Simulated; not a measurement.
# Charge state −1 of K_Mg in MgO (Fm-3m)

Wanted: the geometry of K_Mg at charge −1 in MgO (Fm-3m), and the states that it brings. We take a cell of 54 host atoms with 1 Mg taken out and 1 K put in.

Program: an electronic-structure code. Level of theory: plane-wave PAW DFT, r2SCAN; relaxation and single points of a defect supercell at fixed charge in a uniform background. Results are calculated unless marked as measured.

## (1) The starting structure

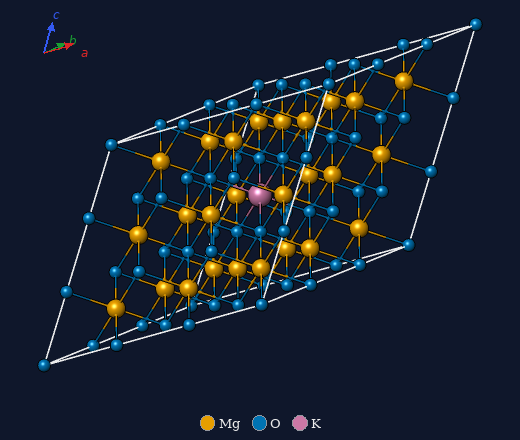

The cell as given, from a free direction (magnesium orange, oxygen blue, potassium pink). Bonds to atoms that aren't drawn are left out. Some periodic images of atoms are drawn too.

The cell holds 54 atoms: 26 Mg, 27 O and 1 K. Its edges and angles: a = 8.925 Å, b = 8.925 Å, c = 8.925 Å, α = 60.0°, β = 60.0°, γ = 60.0°. It derives from MgO (space group Fm-3m). Nearest the centre at fractional (0.667, 0.667, 0.333): K51 at 0.00 Å, O28 at 2.10 Å, O44 at 2.10 Å, O32 at 2.10 Å, O34 at 2.10 Å, O46 at 2.10 Å, O50 at 2.10 Å, Mg9 at 2.98 Å. The cell carries charge −1.

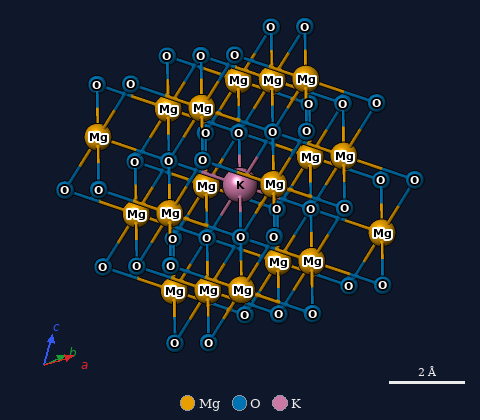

The atoms within 5 Å of the centre.

As a file:

```xyz
54
Lattice="0.0000 6.3112 6.3112 6.3112 0.0000 6.3112 6.3112 6.3112 0.0000" Properties=species:S:1:pos:R:3 pbc="T T T"
Mg    0.0000    0.0000    0.0000
O     2.1037    2.1037    2.1037
Mg    2.1037    2.1037    0.0000
O     4.2075    4.2075    2.1037
Mg    4.2075    4.2075    0.0000
O     6.3112    6.3112    2.1037
Mg    2.1037    0.0000    2.1037
O     4.2075    2.1037    4.2075
Mg    4.2075    2.1037    2.1037
O     6.3112    4.2075    4.2075
Mg    6.3112    4.2075    2.1037
O     8.4150    6.3112    4.2075
Mg    4.2075    0.0000    4.2075
O     6.3112    2.1037    6.3112
Mg    6.3112    2.1037    4.2075
O     8.4150    4.2075    6.3112
Mg    8.4150    4.2075    4.2075
O    10.5187    6.3112    6.3112
Mg    0.0000    2.1037    2.1037
O     2.1037    4.2075    4.2075
Mg    2.1037    4.2075    2.1037
O     4.2075    6.3112    4.2075
Mg    4.2075    6.3112    2.1037
O     6.3112    8.4150    4.2075
Mg    2.1037    2.1037    4.2075
O     4.2075    4.2075    6.3112
Mg    4.2075    4.2075    4.2075
O     6.3112    6.3112    6.3112
Mg    6.3112    6.3112    4.2075
O     8.4150    8.4150    6.3112
Mg    4.2075    2.1037    6.3112
O     6.3112    4.2075    8.4150
Mg    6.3112    4.2075    6.3112
O     8.4150    6.3112    8.4150
Mg    8.4150    6.3112    6.3112
O    10.5187    8.4150    8.4150
Mg    0.0000    4.2075    4.2075
O     2.1037    6.3112    6.3112
Mg    2.1037    6.3112    4.2075
O     4.2075    8.4150    6.3112
Mg    4.2075    8.4150    4.2075
O     6.3112   10.5187    6.3112
Mg    2.1037    4.2075    6.3112
O     4.2075    6.3112    8.4150
Mg    4.2075    6.3112    6.3112
O     6.3112    8.4150    8.4150
Mg    6.3112    8.4150    6.3112
O     8.4150   10.5187    8.4150
Mg    4.2075    4.2075    8.4150
O     6.3112    6.3112   10.5187
K     6.3112    6.3112    8.4150
O     8.4150    8.4150   10.5187
Mg    8.4150    8.4150    8.4150
O    10.5187   10.5187   10.5187
```

The host's dielectric constants go in as inputs: 3.24 for the electrons alone, 10.37 with the ions, from a response run on this crystal (DFPT, PBEsol) at that run's own cell.

The cell's shortest repeat is 8.9 Å.

## (2) Relaxing the atoms, r2SCAN

Each atom starts 0.05 Å or so off its site in a random direction: a symmetric start keeps its symmetry, and would miss off-centre moves and Jahn–Teller distortions. Forces are taken at one point at (¼, ¼, ¼). The cell holds 1 electron more than the neutral one, with a uniform background that keeps it neutral on the whole.

Contents of qm1.relax/input.yaml:

```yaml
crystal:
  lattice:
    - [0.0, 2.10374764, 2.10374764]
    - [2.10374764, 0.0, 2.10374764]
    - [2.10374764, 2.10374764, 0.0]
  atoms:
    - { symbol: Mg, position: [0.0, 0.0, 0.0] }
    - { symbol: O, position: [0.5, 0.5, 0.5] }
  supercell: [3, 3, 3]
  defects: [{ substitution: { at: 50, symbol: K } }]
total_charge: -1
basis:
  ecutwfc: 500
  xc_grid: 2
hamiltonian:
  xc: r2scan
  pseudopotentials: { kind: paw, paw: { folder: soft_1 } }
kpoints:
  mp_grid: { grid: [1, 1, 1], shift: [0.25, 0.25, 0.25] }
scf:
  occupations: { method: fixed }
  max_iter: 80
output:
  forces: true
  charged_corrections: { epsilon: 3.24, static_epsilon: 10.37 }
relax:
  f_tol: 0.02
  max_steps: 80
  random_displacement: { amplitude: 0.05, seed: 2223 }
checkpoint:
  write: "../qm1.relax.run"
  compress: false
  write_wavefunctions: true
  write_every: 100000
```

Run with:

```
> dft run input.yaml --threads 4 --pin off --max-ram 7536MiB --backend cpu --events-out ev --progress --plain --runs-dir out
```

Numbers of over 12 decimals in the logs are rounded to 6 here.

Log:

```text
[... repeated set-up lines and file paths are left out, and long positions are rounded to six places ...]
Engine: dft, aarch64-unknown-linux-gnu
Pseudopotentials: kind: paw
Pseudopotential: Mg, paw, valence charge 10, recommended cutoff 500 eV (meta_gga), soft_1/Mg.paw
Pseudopotential: O, paw, valence charge 6, recommended cutoff 500 eV (meta_gga), soft_1/O.paw
Pseudopotential: K, paw, valence charge 9, recommended cutoff 500 eV (meta_gga), soft_1/K.paw
Functional definition: r2SCAN
  parameter k0 = 0.174
  parameter k1 = 0.065
  parameter a1 = 4.9479
  exchange = r2scan_x(k0 = k0, k1 = k1, a1 = a1)
  correlation = r2scan_c
Crystal: 54 atoms, lattice volume = 502.776 Å³
Basis set: ecut = 500 eV, 12675 PW (Γ), exchange–correlation on 144×144×144 points (8 copies of the dense FFT grid, shifted against one another)
Bands: 270, of which v1, the nominal top of the filled ones, is band 216 counted from 1 (215 counted from 0)
Symmetry: 1 space group operations
k-points: 1
Non-local potential: Mg, projectors of the file, l = 0: 3, l = 1: 2, l = 2: 1
Non-local potential: O, projectors of the file, l = 0: 2, l = 1: 2, l = 2: 1
Non-local potential: K, projectors of the file, l = 0: 3, l = 1: 2, l = 2: 2
PAW form: soft (Blöchl's): semilocal exchange-correlation on the pseudo side does not see the compensation charge
PAW frozen core: Mg, regenerated for the run's functional (the file was generated under x = pbe(κ = 0.804, μ = 0.219515), c = pbe(β = 0.066725))
PAW frozen core: O, regenerated for the run's functional (the file was generated under x = pbe(κ = 0.804, μ = 0.219515), c = pbe(β = 0.066725))
PAW frozen core: K, regenerated for the run's functional (the file was generated under x = pbe(κ = 0.804, μ = 0.219515), c = pbe(β = 0.066725))
PAW one-centre angular grid: Mg, 302 points (default); XC on 224 Gauss nodes
PAW one-centre angular grid: O, 302 points (default); XC on 160 Gauss nodes
PAW one-centre angular grid: K, 302 points (default); XC on 160 Gauss nodes
Initial density: superposition of atomic densities (chi_scale 0.1, normalization cell, long waves kept (reshape's long-wave potential 0.04 eV rms))
Initial wavefunctions: pseudopotential atomic-orbital guess
Functional: x = r2scan, c = r2scan; τ floored in thin density (d = 2e-4 eV/Å³)
SCF iter   1: F=—  HF=-67040.882216 eV  |F-HF|=—  |Δ(HF+E_count)|=         —  Δρ=7.63e-2  dr2=2.07e1  dr2_τ=2.25e0  ethr=3.10e-3  ⟨swp⟩=5.0  Hψ=775  notcnv=0  defer=52
preconditioner: auto → Resta (q_TF=auto, 2.660 Å⁻¹)  ε∞=3.0  [insulator: Δε(μ)=5.378 eV  Ē_g=17.259 eV  n_scr=168 (ndim 8)  ℏωp=24.7 eV  f_vac=0.000  ε∞_Penn≈3.0]
SCF iter   2: F=—  HF=-67046.918065 eV  |F-HF|=—  |Δ(HF+E_count)|=    6.04e0  Δρ=3.90e-2  dr2=5.76e0  dr2_τ=2.85e-1  ethr=3.10e-3  ⟨swp⟩=2.0  Hψ=487  notcnv=0  defer=47
SCF iter   3: F=—  HF=-67049.926796 eV  |F-HF|=—  |Δ(HF+E_count)|=    3.01e0  Δρ=1.13e-2  dr2=4.04e-1  dr2_τ=6.41e-2  ethr=1.33e-3  ⟨swp⟩=4.0  Hψ=447  notcnv=0  defer=52
SCF iter   4: F=—  HF=-67050.079474 eV  |F-HF|=—  |Δ(HF+E_count)|=   1.53e-1  Δρ=4.09e-3  dr2=6.35e-2  dr2_τ=8.94e-3  ethr=9.35e-5  ⟨swp⟩=3.0  Hψ=381  notcnv=0  defer=52
SCF iter   5: F=—  HF=-67050.082264 eV  |F-HF|=—  |Δ(HF+E_count)|=   2.79e-3  Δρ=8.33e-4  dr2=2.17e-3  dr2_τ=2.46e-4  ethr=1.47e-5  ⟨swp⟩=2.0  Hψ=335  notcnv=0  defer=52
SCF iter   6: F=—  HF=-67050.085037 eV  |F-HF|=—  |Δ(HF+E_count)|=   2.77e-3  Δρ=3.20e-4  dr2=3.70e-4  dr2_τ=4.53e-5  ethr=5.03e-7  ⟨swp⟩=2.0  Hψ=384  notcnv=0  defer=52
SCF iter   7: F=—  HF=-67050.085088 eV  |F-HF|=—  |Δ(HF+E_count)|=   5.11e-5  Δρ=7.93e-5  dr2=1.73e-5  dr2_τ=3.67e-6  ethr=8.57e-8  ⟨swp⟩=2.0  Hψ=332  notcnv=0  defer=52
SCF iter   8: F=-67050.085099 eV  HF=-67050.085099 eV  |F-HF|=4.02e-7  |Δ(HF+E_count)|=   1.13e-5  Δρ=1.40e-5  dr2=5.54e-7  dr2_τ=6.96e-8  ethr=2.31e-9  ⟨swp⟩=4.0  Hψ=707  notcnv=0
SCF 1 converged in 8 iterations: F = -67050.085099 eV  dr2 = 5.54e-7
  greatest PAW one-centre occupation: 1.000 electrons in one spin orbital (limit 2), on the Mg atom at site 34 (counted from 0), in its partial waves of l = 0
relax step   1: F+E_penalty+E_count = -67050.08509937 eV  Δ(F+E_penalty+E_count) = +0.000e0 eV  max|allowed force component| = 5.399e0 eV/Å  Δτ_max = 0.0000 Å  (8 SCF iters, dr2 threshold 1.00e-5 eV, accepted)
[... the SCF cycles and remarks between the steps are left out from here to the last step ...]
relax step   2: F+E_penalty+E_count = -67053.50456572 eV  Δ(F+E_penalty+E_count) = -3.419e0 eV  max|allowed force component| = 1.068e0 eV/Å  Δτ_max = 0.1929 Å  (6 SCF iters, dr2 threshold 1.00e-4 eV, accepted)
relax step   3: F+E_penalty+E_count = -67053.89145227 eV  Δ(F+E_penalty+E_count) = -3.869e-1 eV  max|allowed force component| = 2.432e-1 eV/Å  Δτ_max = 0.0608 Å  (6 SCF iters, dr2 threshold 7.13e-5 eV, accepted)
relax step   4: F+E_penalty+E_count = -67053.90154922 eV  Δ(F+E_penalty+E_count) = -1.010e-2 eV  max|allowed force component| = 6.701e-3 eV/Å  Δτ_max = 0.0093 Å  (4 SCF iters, dr2 threshold 3.70e-6 eV, accepted)
iter 1 solved again at ethr=7.90e-10 eV; its pass at ethr=3.10e-3 eV (dr2=3.41e-6 eV) is discarded
SCF iter   1: F=—  HF=-67053.901547 eV  |F-HF|=—  |Δ(HF+E_count)|=         —  Δρ=3.71e-5  dr2=3.42e-6  dr2_τ=5.20e-7  ethr=7.90e-10  ⟨swp⟩=1.0  Hψ=656  notcnv=0  defer=52
SCF iter   2: F=—  HF=-67053.901549 eV  |F-HF|=—  |Δ(HF+E_count)|=   1.87e-6  Δρ=2.08e-5  dr2=1.15e-6  dr2_τ=7.73e-8  ethr=7.90e-10  ⟨swp⟩=2.0  Hψ=286  notcnv=0  defer=52
SCF iter   3: F=—  HF=-67053.901550 eV  |F-HF|=—  |Δ(HF+E_count)|=   8.97e-7  Δρ=6.61e-6  dr2=1.57e-7  dr2_τ=2.31e-8  ethr=2.66e-10  ⟨swp⟩=2.0  Hψ=334  notcnv=0  defer=52
SCF iter   4: F=-67053.901550 eV  HF=-67053.901550 eV  |F-HF|=7.28e-10  |Δ(HF+E_count)|=   2.14e-9  Δρ=1.35e-6  dr2=6.88e-9  dr2_τ=3.98e-10  ethr=2.31e-11  ⟨swp⟩=4.0  Hψ=744  notcnv=0
SCF 5 converged in 4 iterations: F = -67053.901550 eV  dr2 = 6.88e-9
relax step   5: F+E_penalty+E_count = -67053.90154985 eV  Δ(F+E_penalty+E_count) = -6.298e-7 eV  max|allowed force component| = 7.281e-3 eV/Å  Δτ_max = 0.0000 Å  (4 SCF iters, accepted)
NSCF: frozen V_eff on 1 k-points
the band table was solved once a step of the walk had ended and its energy, with any forces and stress, was formed, with the checks that follow a solve (1120 applications of the Hamiltonian). They found nothing against the state; [...]
iter 1 solved again at ethr=1.60e-12 eV; its pass at ethr=3.10e-3 eV (dr2=6.91e-9 eV) is discarded
SCF iter   1: F=—  HF=-67053.901550 eV  |F-HF|=—  |Δ(HF+E_count)|=         —  Δρ=1.35e-6  dr2=6.88e-9  dr2_τ=3.98e-10  ethr=1.60e-12  ⟨swp⟩=2.0  Hψ=813  notcnv=0
SCF iter   2: F=-67053.901550 eV  HF=-67053.901550 eV  |F-HF|=6.11e-10  |Δ(HF+E_count)|=   1.09e-9  Δρ=7.65e-7  dr2=2.44e-9  dr2_τ=9.35e-11  ethr=1.59e-12  ⟨swp⟩=2.0  Hψ=490  notcnv=0
SCF 6 converged in 2 iterations: F = -67053.901550 eV  dr2 = 2.44e-9
NSCF: frozen V_eff on 1 k-points
the band table was solved once a step of the walk had ended and its energy, with any forces and stress, was formed, with the checks that follow a solve (791 applications of the Hamiltonian). They found nothing against the state; [...]
SCF converged after 2 iterations
Free energy (F): -67053.901550 eV
Harris-Foulkes:  -67053.901550 eV  (|F-HF|=6.11e-10)
Internal energy: -67053.901550 eV  (E = F + TS)
E sigma→0 (E₀):  -67053.901550 eV
Fermi energy:    8.047681 eV
--- Per-component energies (eV) ---
  E_band       = -8104.877513
  E_kinetic    = 6822.591088
  E_local      = -44721.732624  (includes V_loc(G=0)·N_el)
  E_nonlocal   = 6482.798471
  E_hartree    = 14909.026494
  E_xc         = -2788.754660
  E_vxc        = -4009.222707  (∫ρ·V_xc dr)
  E_paw        = -13154.012964  (= ΣΔE_a)
  E_vpaw       = -2751.220855  (= ΣTr[D̂ρ^β])
  E_aug_tail   = 0.007180  (compensation charges beyond the density's cutoff)
  E_vtau       = 253.849294  (kinetic-family band-sum trace: ∫τ·v_τ [+ j·A + Jᵃ·Aᵃ] dr)
  E_ewald      = -34602.084529
  E_core_change = -1.740005  (= ΣΔE_core)
  E_smearing   = -0.000000  (= −TS)
  E_closure    = 0.000000  (closes the sum)
  E_deformation_potential = -18.647174  (in the stress; not in F)
  Σ components = -67053.901550   (vs F -67053.901550, Δ=0.00e0)
--- Forces (eV/Å), atoms counted from 1 ---
  atom   1  Mg     0.00149375    -0.00013441     0.00578182
  atom   2  O      0.00000990    -0.00160950    -0.00107595
  [... 25 atoms left out ...]
  atom  28  O     -0.00274503    -0.00025077    -0.00492790
  [... 3 atoms left out ...]
  atom  32  O      0.00220244    -0.00607009    -0.00004533
  [... 1 atom left out ...]
  atom  34  O      0.00333785     0.00111463    -0.00052917
  atom  35  Mg    -0.00345270     0.00005236     0.00134911
  [... 8 atoms left out ...]
  atom  44  O     -0.00721460    -0.00182224     0.00135333
  [... 1 atom left out ...]
  atom  46  O     -0.00669068     0.00480656    -0.00138918
  atom  47  Mg     0.00015817    -0.00282776     0.00219569
  [... 2 atoms left out ...]
  atom  50  O     -0.00088881    -0.00016279     0.00451416
  atom  51  K     -0.00116367    -0.00126440    -0.00214536
  [... 1 atom left out ...]
  atom  53  Mg    -0.00139652    -0.00270620     0.00022297
  [... 1 atom left out ...]
  max |Σ_I F_I| component: 4.87e-2 eV/Å
--- Charged-cell corrections in eV (Makov–Payne, q = -1.000 e, ε = 10.370) ---
  F (periodic)     = -67053.901550  (uncorrected; the corrections below are reported, never added to it)
  E_corr1          = +0.252188  (monopole, q²α_M/2εL)
  F Makov-Payne    = -67053.649362  (F + E_corr1; no measured alignment; for a localised charge, not one spread in a band: unchecked)
  no potential alignment in this run, which stands beside a crystal: run the host's input off dft write-host-input, and read the two finished runs by dft place-levels (neither reads a slab, a wire or a sheet, whose cell leaves a vacuum)
--- Band table (eV) ---
  k-point 0: bands = ["-67.2722", "-67.2718", "-67.2699", "-67.2695", [... 262 left out ...] "21.5971", "21.5975", "21.6735", "21.7065"]
--- Relaxed structure (5 steps of the walk, 5 accepted, 0 SCFs on fresh bases) ---
  F+E_penalty+E_count = -67053.90154985 eV   max|allowed force component| = 7.281e-3 eV/Å
  atoms:
    - { symbol: Mg, position: [0.002249, 0.001346, -0.002771] }
    - { symbol: O, position: [0.166819, 0.165923, 0.166177] }
    [... 25 atoms left out ...]
    - { symbol: O, position: [0.484353, 0.483552, 0.515155] }
    [... 3 atoms left out ...]
    - { symbol: O, position: [0.484415, 0.848406, 0.150172] }
    [... 1 atom left out ...]
    - { symbol: O, position: [0.484311, 0.848430, 0.515071] }
    - { symbol: Mg, position: [0.333213, 0.665968, 0.666220] }
    [... 8 atoms left out ...]
    - { symbol: O, position: [0.849271, 0.483503, 0.150245] }
    [... 1 atom left out ...]
    - { symbol: O, position: [0.849199, 0.483543, 0.515158] }
    - { symbol: Mg, position: [0.666811, 0.332376, 0.666231] }
    [... 2 atoms left out ...]
    - { symbol: O, position: [0.849262, 0.848416, 0.150136] }
    - { symbol: K, position: [0.666831, 0.665971, 0.332644] }
    [... 1 atom left out ...]
    - { symbol: Mg, position: [0.666775, 0.665895, 0.666203] }
    [... 1 atom left out ...]
```

The job ended after 63 s (4 threads of Arm Neoverse V1, shared host; peak memory 1.5 GiB).

The steps of the relaxation:

| step | energy less that of the first step (eV) | largest force component (eV/Å) |
| --- | --- | --- |
| 1 | 0.0000 | 5.3995 |
| 2 | -3.4195 | 1.0680 |
| 3 | -3.8064 | 0.2432 |
| 4 | -3.8164 | 0.0067 |
| 5 | -3.8165 | 0.0073 |

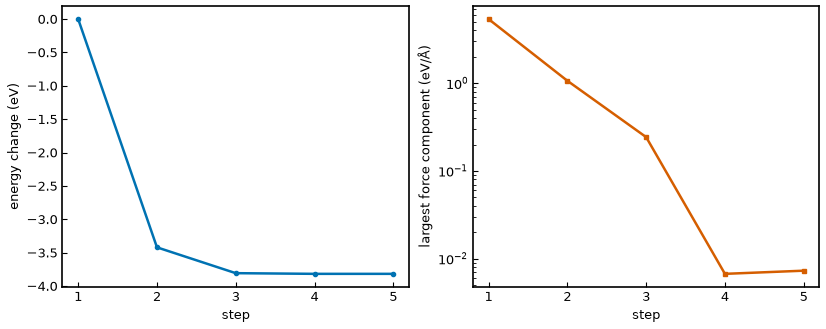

Energy and largest force along the relaxation.

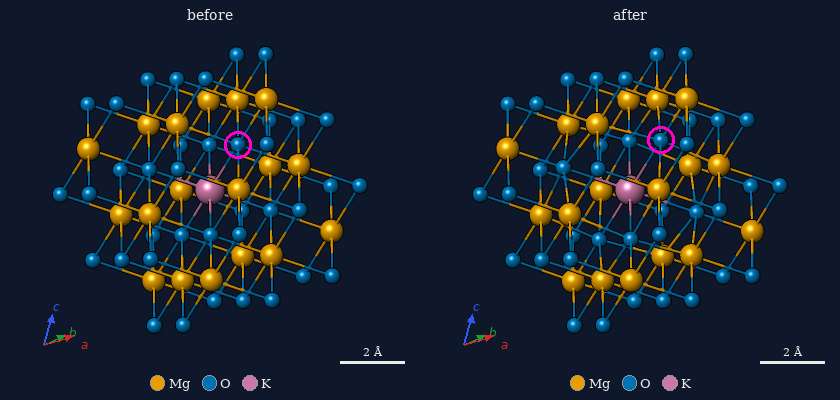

Before and after: the atoms that start within 5 Å of the centre. O46, which moves most, is ringed if it is among them.

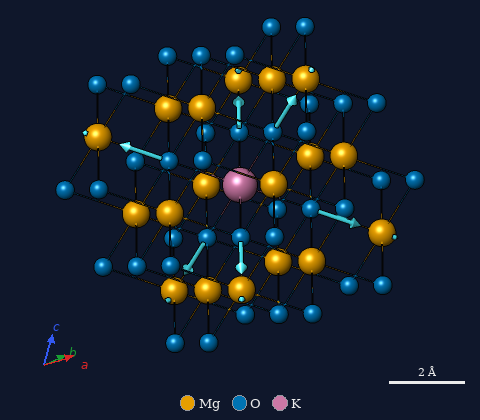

Displacements in the relaxation from the typed sites near the centre, exaggerated, the mean shift taken out; the longest in the cell stands for 0.20 Å.

The atoms that moved most (Å, from the sites as typed, ahead of the random displacement, the mean shift of all atoms taken out):

| atom | dx | dy | dz | length |
| --- | --- | --- | --- | --- |
| O46 | 0.001 | 0.199 | 0.000 | 0.199 |
| O50 | 0.000 | 0.000 | 0.199 | 0.199 |
| O34 | 0.199 | 0.000 | 0.000 | 0.199 |
| O28 | 0.001 | 0.000 | -0.199 | 0.199 |
| O32 | 0.000 | -0.199 | 0.000 | 0.199 |
| O44 | -0.199 | 0.000 | 0.000 | 0.199 |
| Mg11 | 0.000 | 0.026 | 0.000 | 0.026 |
| Mg1 | 0.000 | 0.000 | 0.026 | 0.026 |

The largest force component ends at 0.0073 eV/Å, within the tolerance of 0.02 eV/Å. The energy fell by 3.82 eV, counted from the randomly displaced start.

Neighbours of K51 at the end:

| atom | distance (Å) |
| --- | --- |
| O44 | 2.303 |
| O50 | 2.303 |
| O46 | 2.303 |
| O34 | 2.303 |
| O32 | 2.303 |
| O28 | 2.303 |
| Mg15 | 2.977 |
| Mg53 | 2.977 |
| Mg39 | 2.977 |
| Mg45 | 2.977 |
| Mg33 | 2.977 |
| Mg9 | 2.977 |
| Mg49 | 2.977 |
| Mg21 | 2.977 |
| Mg37 | 2.977 |
| Mg13 | 2.977 |

(Part 1 of 2 ends here.)

[Logs are printed without paths, hosts, clocks, repeated set-up lines and the standing remarks that a program may print on its own settings, such as how far it seeks lower states.]

[Hosts, paths, dates, database ids (printed as entryN), source tags and the programs' standing remarks are cut or masked in the printed files.]

[A defect's name tells the site on which it was built; relaxed atoms can leave that site.]

[For some hosts the program warned that the k-mesh of the response run may be too coarse for force constants and the static dielectric constant; such warnings are not shown here.]
